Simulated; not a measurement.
# Fermi surface of a single layer of VBr2O (space group of the slab cell Pmmm)

```xyz
4
Lattice="3.6039 0.0000 0.0000 0.0000 3.6672 0.0000 0.0000 0.0000 16.5396" Properties=species:S:1:pos:R:3 pbc="T T T"
V     1.8020    1.8336    8.2698
Br    1.8020    0.0000   10.0396
Br    1.8020    0.0000    6.5000
O     0.0000    1.8336    8.2698
```

Theory: DFT PBE, scalar-relativistic, plane waves, PAW; levels and slopes on a dense k mesh at the converged density. Collinear spin polarisation. Mesh 40×38×1, interpolated with the band slopes. Unrelaxed database geometry. The cell comes from a database of computed structures, not from a measurement.

### 1. The sheets

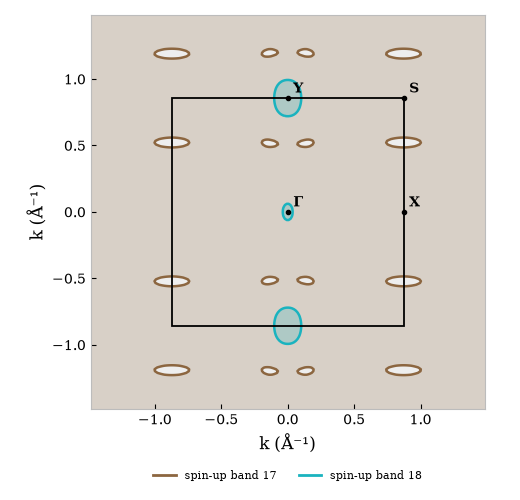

Computed Fermi surface of this layer. Contours mark where each band crosses the level; filled states are shaded.

> Summarise the topology of this Fermi surface.

Two bands cross the Fermi level.

Spin-up band 17: two hole pockets on the X–S line, no more than about three mesh steps wide (each 0.51 % of the zone), barely reaching the level and four hole pockets away from the named points and lines, no more than about three mesh steps wide (each 0.18 % of the zone), barely reaching the level.
Spin-up band 18: one electron closed contour centred at Y (1.5 % of the zone) and one electron closed contour centred at Γ, no more than about three mesh steps wide (0.25 % of the zone), only 20 meV deep.
The shape of the surface of spin-up band 17 changes its kind within 0.06 eV of this level, so small parts may appear, vanish, join or separate.

> How large is the density of states at the Fermi level?

The density of states at the Fermi level is 5.9 states/eV per primitive cell.

### 2. Shifting the Fermi level

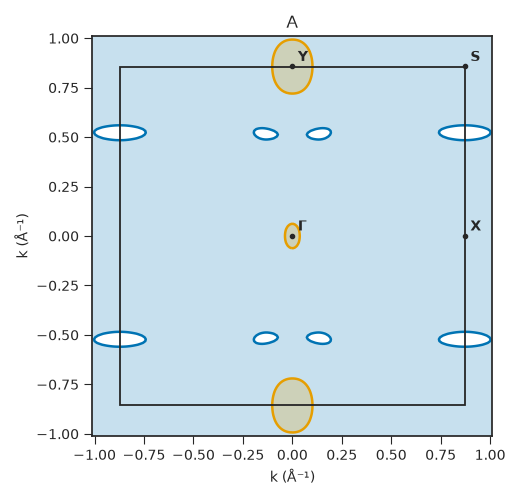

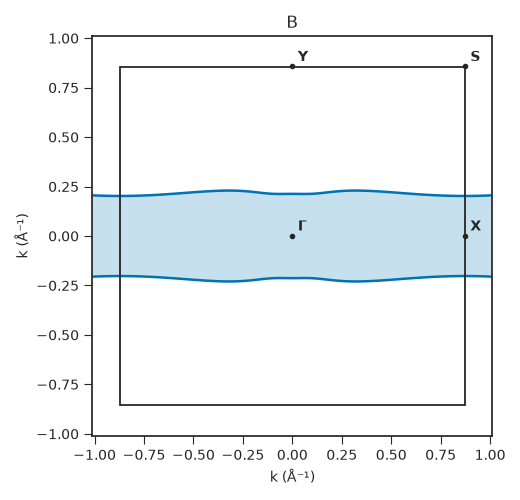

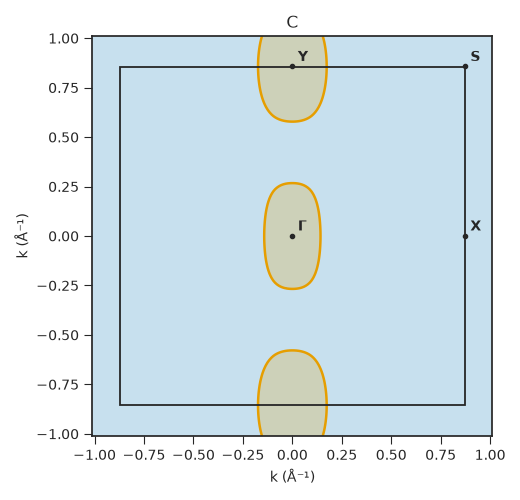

Constant-energy contours of this layer at the Fermi level, 0.25 eV below it and 0.25 eV above it, in shuffled order (rigid bands, one colour a band; states under the level are shaded).

> Which panel is which?

B lies 0.25 eV below, A is the Fermi surface and C lies 0.25 eV above: electron regions grow and hole regions shrink with energy.

### 3. Cuts and bands

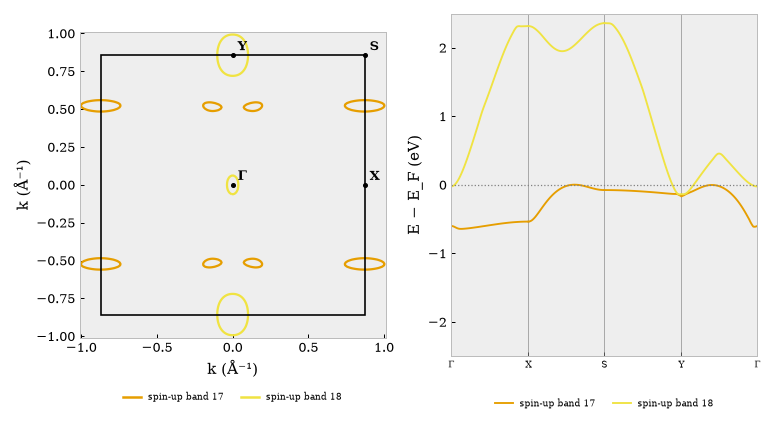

This layer: cut through the Fermi surface in the plane of the sheet, and the bands that cross the Fermi level.

> For each band, read its level at the labelled points (eV from the Fermi level).

```tsv
band	Γ	X	Y	S
spin-up band 17	−0.60	−0.54	−0.16	−0.08
spin-up band 18	−0.02	+2.32	−0.14	+2.36
```

Negative values are filled states.

No Hubbard term was used, so a compound that is really a magnetic or Mott insulator can come out metallic. The run ends with a net moment of 1.0 μB a cell, the order reached from its starting moments, not necessarily the lowest. Spin-orbit coupling is left out; with Br it can split, shift or remove sheets. The Fermi level moves by 0.034 eV between the self-consistent and the finer mesh, more than the depth of the shallowest pocket, which is therefore unsettled, and so is the density of states. Necks and pockets thinner than about two mesh steps aren't resolved, so separate pockets may in truth be joined.

Time for the whole run: 3.9 min on 1 thread of Arm Neoverse V2 (shared host), peak memory 1.9 GiB.
